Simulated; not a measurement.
**Optical spectrum of AlTlTe2 (model structure), level by level**

Settings are changed, step by step, from a base run on AlTlTe2 (model structure). The structure is a model built here, which may or may not match a known phase. It was built so: All Fe replaced by Al and Se replaced by Te in the I-4m2 structure of TlFeSe2.

Method: DFT, PBE, plane-wave PAW, default files, scalar-relativistic, independent-particle optical response without local fields.

### 1. The starting structure

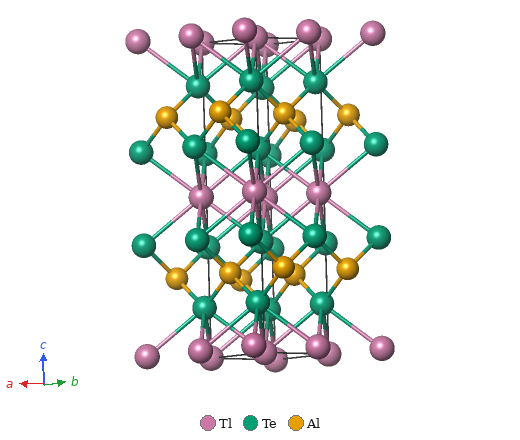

The cell as given, from a free direction (thallium pink, tellurium teal, aluminium orange). 2×2×1 cells are drawn. This picture shows the conventional cell, with its axes. Some periodic images of atoms are drawn too.

### 2. Relaxation

Spectra hang on bond lengths, so the cell is first brought to its minimum.

This step: DFT, PBE, plane-wave PAW, default files, scalar-relativistic, relaxation.

input.yaml

```yaml
crystal:
  lattice:
    - [-1.96891725, 1.96891725, 7.45268535]
    - [1.96891725, -1.96891725, 7.45268535]
    - [1.96891725, 1.96891725, -7.45268535]
  atoms:
    - { symbol: Tl, position: [0.0, 0.0, 0.0] }
    - { symbol: Te, position: [0.352091, 0.352091, 0.0] }
    - { symbol: Te, position: [0.647909, 0.647909, 0.0] }
    - { symbol: Al, position: [0.25, 0.75, 0.5] }
kpoints:
  mp_grid: { grid: [8, 8, 8] }
scf:
  occupations: { method: fermi_dirac, width: 0.05 }
hamiltonian:
  xc: pbe
  pseudopotentials: { kind: paw }
output:
  forces: true
  stress: true
relax:
  f_tol: 0.02
  max_steps: 50
  cell: {}
```

Started as:

```bash
$ dft run input.yaml --threads 4 --pin off --max-ram 8192MiB --backend cpu --events-out ev --progress --plain --runs-dir out
```

Numbers of over 12 decimals in the logs are rounded to 6 here.

The program printed:

```text
[...]
cell:  # Å, volume = 132.3610 Å³
    - [-2.102909, 2.102909, 7.482713]
    - [2.102909, -2.102909, 7.482713]
    - [2.102909, 2.102909, -7.482713]
  atoms:
    - { symbol: Tl, position: [-1.236563471195894e-19, -1.2365634711958914e-19, 0] }
    - { symbol: Te, position: [0.359467, 0.359467, 0] }
    - { symbol: Te, position: [0.640533, 0.640533, 0] }
    - { symbol: Al, position: [0.250000, 0.750000, 0.500000] }
[key lines of the parts left out:]
SCF converged after 6 iterations
Free energy (F): -25943.123226 eV
Fermi energy:    7.047454 eV
P = ⅓ Tr σ = 0.0116 GPa (0.116 kbar)
```

Elapsed: 25 s, on 4 threads of Arm Neoverse V2, shared host; peak memory 0.52 GiB; 97 s of CPU time.

The steps of the relaxation:

| step | energy less that of the first step (eV) | largest force component (eV/Å) | pressure (GPa) | volume (Å³) |
| --- | --- | --- | --- | --- |
| 1 | 0.0000 | 1.6570 | 8.64 | 115.57 |
| 2 | -0.5292 | 0.3445 | 0.16 | 129.71 |
| 3 | -0.5611 | 0.0416 | -0.17 | 133.46 |
| 4 | -0.5623 | 0.0046 | -0.05 | 132.62 |
| 5 | -0.5624 | 0.0000 | 0.00 | 132.36 |
| 6* | -0.5662 | 0.0001 | 0.01 | 132.36 |

Relaxation steps marked * repeat the geometry before them on a plane-wave basis chosen anew for their cell, so energy and pressure can jump there.

The run keeps the 8 symmetry operations that it works with, so distortions that break them were not tested.

| conventional cell, symmetrised | before | after | change |
| --- | --- | --- | --- |
| a (Å) | 3.938 | 4.206 | +6.8 % |
| b (Å) | 3.938 | 4.206 | +6.8 % |
| c (Å) | 14.905 | 14.965 | +0.4 % |
| volume (Å³/atom) | 28.89 | 33.09 | +14.5 % |

The atoms that moved most (Å, as changes of fractional coordinates times the final cell):

| atom | dx | dy | dz | length |
| --- | --- | --- | --- | --- |
| Te3 | 0.000 | 0.000 | -0.110 | 0.110 |
| Te2 | 0.000 | 0.000 | 0.110 | 0.110 |

The relaxation ends with a largest force component of 1.1e-4 eV/Å and a pressure of 0.01 GPa.

### 3. Spectrum

The spectrum is a sum over vertical transitions between filled and empty bands at the fixed density, so many empty bands are needed.

This step: DFT, PBE, plane-wave PAW, default files, scalar-relativistic, independent-particle optical response without local fields.

input.yaml

```yaml
crystal:
  lattice:
    - [-2.1029090489, 2.1029090489, 7.4827127841]
    - [2.1029090489, -2.1029090489, 7.4827127841]
    - [2.1029090489, 2.1029090489, -7.4827127841]
  atoms:
    - { symbol: Tl, position: [0.0, 0.0, 0.0] }
    - { symbol: Te, position: [0.3594667111, 0.3594667111, 0.0] }
    - { symbol: Te, position: [0.6405332889, 0.6405332889, 0.0] }
    - { symbol: Al, position: [0.25, 0.75, 0.5] }
kpoints:
  mp_grid: { grid: [8, 8, 8] }
scf:
  occupations: { method: fixed }
hamiltonian:
  xc: pbe
  pseudopotentials: { kind: paw }
output:
  optics:
    e_range: [0, 22]
    de: 0.05
    sigma: 0.2
    nscf_kmesh: { grid: [12, 12, 12] }
    bands: { spectra_wanted_up_to: 22 }
```

The program printed:

```text
[...]
Crystal: 4 atoms, lattice volume = 132.361 Å³
Basis set: ecut = 420 eV, 2549 PW (Γ), FFT grids on a1+a3, a2+a3, a3
Bands: 29, of which v1, the nominal top of the filled ones, is band 24 counted from 1 (23 counted from 0)
[...]
k-points: 59 of 512 (time reversal used)
[...]
SCF 1 converged in 9 iterations: F = -25943.123210 eV  dr2 = 5.05e-12
[...]
SCF converged after 9 iterations
Free energy (F): -25943.123210 eV
[...]
Fermi energy:    6.793111 eV
[...]
(head of the table of spectra)
# eps_inf(xx yy zz) = 11.262620 11.262620 11.533296
# eps_inf_bands = all
# eps_inf_summed_bands(xx yy zz) = 11.207087 11.207087 11.478222
# eps_inf_completed(xx yy zz) = 11.262620 11.262620 11.533296
# k_sum = mesh_cells
# eps2_relative_error = 0.0009
# eps_inf_relative_error = 0.0037
# f_sum_n_eff(xx yy zz) = 37.202992 37.202992 37.262890 of n_electrons = 48.000000
# f_sum_n_eff_momentum_only(xx yy zz) = 21.275848 21.275848 21.282828
# n_bands = 89
# n_bands_set_by = photon_energy
# valid_up_to_ev = 28.739374
# evaluated_top_ev = 68.650000
# all_electron_strengths = true
# band_completion = completed
# lanczos_steps = 7
# wanted_up_to_ev = 22.000000
# change_inside_cells = 0.0004 (estimated)
```

It took 3.2 min on 4 threads; peak memory 3.7 GiB.

This step gave:

```
electronic dielectric constant ε∞, mean over x, y and z (by symmetry where fewer were run)                                                          : 11.35
absorption onset, first axis (α over 10⁴ cm⁻¹, or the direct gap if that lies higher)                                                               : 1.022 eV
main peak of Im epsilon, first axis                                                                                                                 : 3.590 eV
centre of weight of the strongest loss peak in the window                                                                                           : 14.92 eV
photocurrent from vertical transitions in a film 500 nm thick on a perfect mirror (two passes), AM1.5G, no front reflection, all carriers collected : 46.74 mA/cm²
least direct gap on the mesh                                                                                                                        : 0.9572 eV
bands summed                                                                                                                                        : 89
spectra valid up to                                                                                                                                 : 28.74 eV
program's estimate of the k-sum error in Im epsilon                                                                                                 : 0.09 %
electrons in the f-sum                                                                                                                              : 37.20
```

Table of Im ε by photon energy; read off at these points:

| photon energy (eV) | E ∥ x or y | E ∥ z |
| --- | --- | --- |
| 0.0 | 0 | 0 |
| 1.0 | 0.624 | 0.0266 |
| 2.0 | 5.06 | 7.17 |
| 3.0 | 15.2 | 14.4 |
| 3.3 | 17.2 | 20.7 |
| 3.6 | 17.5 | 19.3 |
| 4.0 | 13.7 | 14.4 |
| 5.0 | 8.31 | 8.46 |
| 6.0 | 4.10 | 4.92 |
| 7.0 | 4.25 | 3.98 |
| 8.0 | 2.63 | 2.52 |
| 9.0 | 1.87 | 1.14 |
| 10.0 | 1.04 | 1.01 |
| 11.0 | 0.648 | 0.710 |
| 12.0 | 0.576 | 0.604 |
| 13.0 | 0.762 | 0.697 |
| 14.0 | 0.696 | 0.632 |
| 15.0 | 0.566 | 0.563 |
| 16.0 | 0.388 | 0.402 |
| 17.0 | 0.268 | 0.268 |
| 18.0 | 0.212 | 0.211 |
| 19.0 | 0.177 | 0.154 |
| 20.0 | 0.180 | 0.160 |
| 21.0 | 0.175 | 0.163 |
| 22.0 | 0.170 | 0.151 |

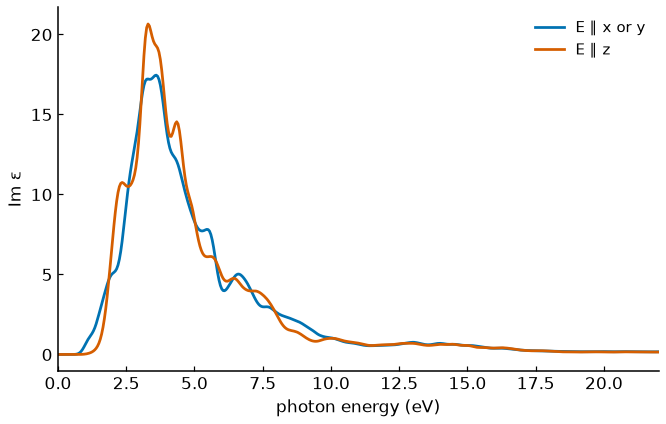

Im ε, plotted against photon energy.

The Im ε (E ∥ x or y) has its highest peak at 3.6 eV. 

### 4. Sum at the mesh points, 11×11×11

Without k·p interpolation the sum runs over the mesh points alone, as most programs do it; it is cheaper and noisier.

Changes to input.yaml since step 3:

```diff
@@ -22,3 +22,4 @@
     sigma: 0.2
-    nscf_kmesh: { grid: [12, 12, 12] }
+    nscf_kmesh: { grid: [11, 11, 11] }
+    kdotp_interpolation: "off"
     bands: { spectra_wanted_up_to: 22 }
```

The program printed:

```text
[...]
Crystal: 4 atoms, lattice volume = 132.361 Å³
Basis set: ecut = 420 eV, 2549 PW (Γ), FFT grids on a1+a3, a2+a3, a3
Bands: 29, of which v1, the nominal top of the filled ones, is band 24 counted from 1 (23 counted from 0)
[...]
k-points: 59 of 512 (time reversal used)
[...]
SCF 1 converged in 9 iterations: F = -25943.123210 eV  dr2 = 5.05e-12
[...]
SCF converged after 9 iterations
Free energy (F): -25943.123210 eV
[...]
Fermi energy:    6.793111 eV
[...]
(head of the table of spectra)
# eps_inf(xx yy zz) = 11.371336 11.371336 11.526234
# eps_inf_bands = all
# eps_inf_summed_bands(xx yy zz) = 11.315799 11.315799 11.471155
# eps_inf_completed(xx yy zz) = 11.371336 11.371336 11.526234
# k_sum = mesh_points (output.optics.kdotp_interpolation: off)
# eps_inf_relative_error = 0.0116
# f_sum_n_eff(xx yy zz) = 37.205124 37.205124 37.254442 of n_electrons = 48.000000
# f_sum_n_eff_momentum_only(xx yy zz) = 21.286260 21.286260 21.282163
# n_bands = 89
# n_bands_set_by = photon_energy
# valid_up_to_ev = 28.754330
# evaluated_top_ev = 68.650000
# all_electron_strengths = true
# band_completion = completed
# lanczos_steps = 7
# wanted_up_to_ev = 22.000000
```

Wall time 72 s (4 threads); peak memory 1.6 GiB; 4.7 min of CPU time.

Numbers from this step:

* electronic dielectric constant ε∞, mean over x, y and z (by symmetry where fewer were run): 11.42
* centre of weight of the strongest loss peak in the window: 14.90 eV
* least direct gap on the mesh: 0.9378 eV
* spectra valid up to: 28.75 eV
* electrons in the f-sum: 37.21

The sum runs over mesh points 0.19 Å⁻¹ apart with no interpolation, so peaks are partly noise of the mesh and static values carry its error.

The Im ε, E ∥ x or y has structure finer than the step of the table below, so its rows give means over 2 eV, whole bins alone (the curve runs from 0 to 22 eV). Peaks (eV: height): base run 3.6: 17.5; sum at the mesh points, 11×11×11 3.5: 17.9.

The runs together, line E ∥ x or y. Table of Im ε, E ∥ x or y by photon energy; means over each step:

| photon energy (eV) | base run | sum at the mesh points, 11×11×11 |
| --- | --- | --- |
| 2 | 6.04 | 6.19 |
| 4 | 13.8 | 13.8 |
| 6 | 5.77 | 5.72 |
| 8 | 2.72 | 2.71 |
| 10 | 1.09 | 1.10 |
| 12 | 0.612 | 0.605 |
| 14 | 0.647 | 0.648 |
| 16 | 0.413 | 0.413 |
| 18 | 0.214 | 0.214 |
| 20 | 0.175 | 0.175 |

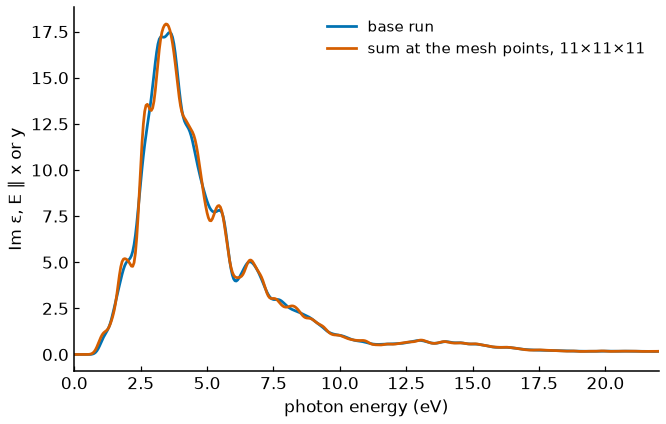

Im ε, E ∥ x or y against photon energy.

ε∞ stays at 11.4, the least direct gap goes from 0.957 to 0.938 eV and the centre of weight of the strongest loss peak stays at 14.9 eV, in 38 % of the base run's time.

### 5. Norm-conserving files

Against step 3, at the same geometry, the potentials and the cutoff change.

Another family of potentials for the same physics.

This step: DFT, PBE, plane waves, norm-conserving files, scalar-relativistic, independent-particle optical response without local fields.

Changes to input.yaml since step 4:

```diff
@@ -16,3 +16,3 @@
   xc: pbe
-  pseudopotentials: { kind: paw }
+  pseudopotentials: { kind: nc }
 output:
@@ -22,4 +22,3 @@
     sigma: 0.2
-    nscf_kmesh: { grid: [11, 11, 11] }
-    kdotp_interpolation: "off"
+    nscf_kmesh: { grid: [12, 12, 12] }
     bands: { spectra_wanted_up_to: 22 }
```

The cutoff isn't typed and follows the default for these files.

The program printed:

```text
[...]
Crystal: 4 atoms, lattice volume = 132.361 Å³
Basis set: ecut = 1120 eV, 11365 PW (Γ), FFT grids on a1+a3, a2+a3, a3
Bands: 29, of which v1, the nominal top of the filled ones, is band 24 counted from 1 (23 counted from 0)
[...]
k-points: 59 of 512 (time reversal used)
[...]
SCF 1 converged in 8 iterations: F = -8091.122256 eV  dr2 = 3.58e-8
[...]
SCF converged after 8 iterations
Free energy (F): -8091.122256 eV
[...]
Fermi energy:    6.912023 eV
[...]
(head of the table of spectra)
# eps_inf(xx yy zz) = 11.277577 11.277577 11.542260
# eps_inf_bands = all
# eps_inf_summed_bands(xx yy zz) = 11.215175 11.215175 11.480304
# eps_inf_completed(xx yy zz) = 11.277577 11.277577 11.542260
# k_sum = mesh_cells
# eps2_relative_error = 0.0014
# eps_inf_relative_error = 0.0037
# f_sum_n_eff(xx yy zz) = 37.145545 37.145545 37.197281 of n_electrons = 48.000000
# f_sum_n_eff_momentum_only(xx yy zz) = 40.943243 40.943243 40.977303
# n_bands = 89
# n_bands_set_by = photon_energy
# valid_up_to_ev = 28.779216
# evaluated_top_ev = 68.750000
# band_completion = completed
# lanczos_steps = 14
# wanted_up_to_ev = 22.000000
# change_inside_cells = 0.0004 (estimated)
```

It took 16 min on 4 threads; peak memory 6 GiB.

Read-outs, printed or worked out from the files:

| Property | Result |
| --- | --- |
| electronic dielectric constant ε∞, mean over x, y and z (by symmetry where fewer were run) | 11.37 |
| main peak of Im epsilon, first axis | 3.587 eV |
| centre of weight of the strongest loss peak in the window | 14.88 eV |
| least direct gap on the mesh | 0.9576 eV |
| spectra valid up to | 28.78 eV |
| program's estimate of the k-sum error in Im epsilon | 0.14 % |
| electrons in the f-sum | 37.15 |

The runs together, line E ∥ x or y. Im ε, E ∥ x or y against photon energy; read off at these points:

| photon energy (eV) | base run | norm-conserving files |
| --- | --- | --- |
| 0.0 | 0 | 0 |
| 1.0 | 0.624 | 0.626 |
| 2.0 | 5.06 | 5.07 |
| 3.0 | 15.2 | 15.2 |
| 3.6 | 17.5 | 17.4 |
| 4.0 | 13.7 | 13.7 |
| 5.0 | 8.31 | 8.33 |
| 6.0 | 4.10 | 4.10 |
| 7.0 | 4.25 | 4.25 |
| 8.0 | 2.63 | 2.64 |
| 9.0 | 1.87 | 1.88 |
| 10.0 | 1.04 | 1.04 |
| 11.0 | 0.648 | 0.653 |
| 12.0 | 0.576 | 0.577 |
| 13.0 | 0.762 | 0.767 |
| 14.0 | 0.696 | 0.700 |
| 15.0 | 0.566 | 0.570 |
| 16.0 | 0.388 | 0.391 |
| 17.0 | 0.268 | 0.269 |
| 18.0 | 0.212 | 0.213 |
| 19.0 | 0.177 | 0.178 |
| 20.0 | 0.180 | 0.182 |
| 21.0 | 0.175 | 0.177 |
| 22.0 | 0.170 | 0.171 |

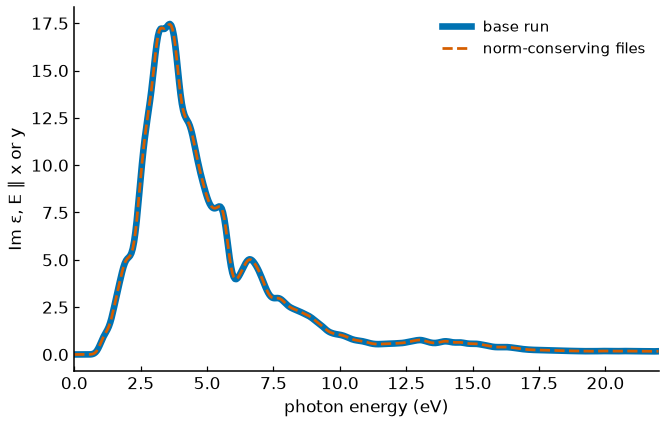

Im ε, E ∥ x or y, plotted against photon energy.

ε∞ stays at 11.4, the least direct gap hardly moves (0.9572 to 0.9576 eV), the onset stays at 1.02 eV and the main peak stays at 3.59 eV, at 5.0 times the base run's time.

### 6. All-electron LAPW

The same functional with all electrons and no frozen core.

This step: DFT, PBE, all-electron LAPW, scalar-relativistic, independent-particle optical response without local fields.

Changes to input.yaml since step 5:

```diff
@@ -16,3 +16,3 @@
   xc: pbe
-  pseudopotentials: { kind: nc }
+  pseudopotentials: { kind: all_electron, lapw: {} }
 output:
```

The program printed:

```text
[...]
Crystal: 4 atoms, lattice volume = 132.361 Å³
Basis set: ecut = 262.297455 eV, 1279 PW (Γ), FFT grids on a1+a3, a2+a3, a3, exchange–correlation at level 2
Bands: 57, of which v1, the nominal top of the filled ones, is band 47 counted from 1 (46 counted from 0)
[...]
k-points: 59 of 512 (time reversal used)
[...]
SCF 1 converged in 14 iterations: F = -927154.034922 eV  dr2 = 1.02e-12
[...]
SCF converged after 14 iterations
Free energy (F): -927154.034922 eV
[...]
Fermi energy:    9.181726 eV
[...]
(head of the table of spectra)
# eps_inf(xx yy zz) = 11.304463 11.304463 11.499626
# eps_inf_bands = summed_not_served
# eps_inf_summed_bands(xx yy zz) = 11.304463 11.304463 11.499626
# eps_inf_relative_error = 0.0082
# f_sum_n_eff(xx yy zz) = 46.597976 46.597976 46.609456 of n_electrons = 94.000000
# n_bands = 130
# n_bands_set_by = photon_energy
# valid_up_to_ev = 34.075225
# evaluated_top_ev = 195.750000
```

The job ended after 5.4 min (4 threads; peak memory 1.9 GiB; 21 min of CPU time).

This step gave:

| Quantity | Value |
| --- | --- |
| centre of weight of the strongest loss peak in the window | 15.20 eV |
| least direct gap on the mesh | 0.9595 eV |
| bands summed | 130 |
| spectra valid up to | 34.08 eV |
| electrons in the f-sum | 46.60 |

The sum runs over mesh points 0.18 Å⁻¹ apart with no interpolation, so peaks are partly noise of the mesh and static values carry its error.

The Im ε, E ∥ x or y has structure finer than the step of the table below, so its rows give means over 2 eV, whole bins alone (the curve runs from 0 to 22 eV). Peaks (eV: height): base run 3.6: 17.5; all-electron LAPW 3.4: 18.2.

The runs together, line E ∥ x or y. Table of Im ε, E ∥ x or y by photon energy; means over each step:

| photon energy (eV) | base run | all-electron LAPW |
| --- | --- | --- |
| 2 | 6.04 | 6.10 |
| 4 | 13.8 | 13.8 |
| 6 | 5.77 | 5.77 |
| 8 | 2.72 | 2.71 |
| 10 | 1.09 | 1.10 |
| 12 | 0.612 | 0.610 |
| 14 | 0.647 | 0.648 |
| 16 | 0.413 | 0.411 |
| 18 | 0.214 | 0.214 |
| 20 | 0.175 | 0.175 |

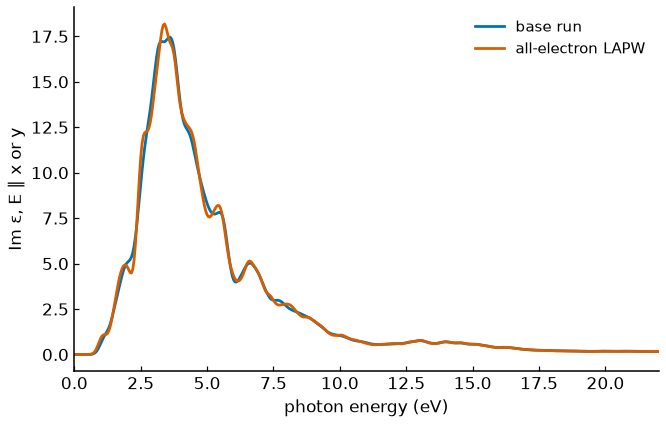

Im ε, E ∥ x or y against photon energy.

ε∞ stays at 11.4, the least direct gap goes from 0.957 to 0.960 eV and the centre of weight of the strongest loss peak goes from 14.9 to 15.2 eV, at 1.7 times the base run's time. This run lacks the estimate for the higher bands; the summed bands alone gave 11.3 in the other. Part of this change is the error of a sum at mesh points without interpolation, not the method.

(Part 1 of 2 ends here.)

[Logs are printed without paths, hosts, clocks, repeated set-up lines and the standing remarks that a program may print on its own settings, such as how far it seeks lower states.]

[Hosts, paths, dates, database ids (printed as entryN), source tags and the programs' standing remarks are cut or masked in the printed files.]
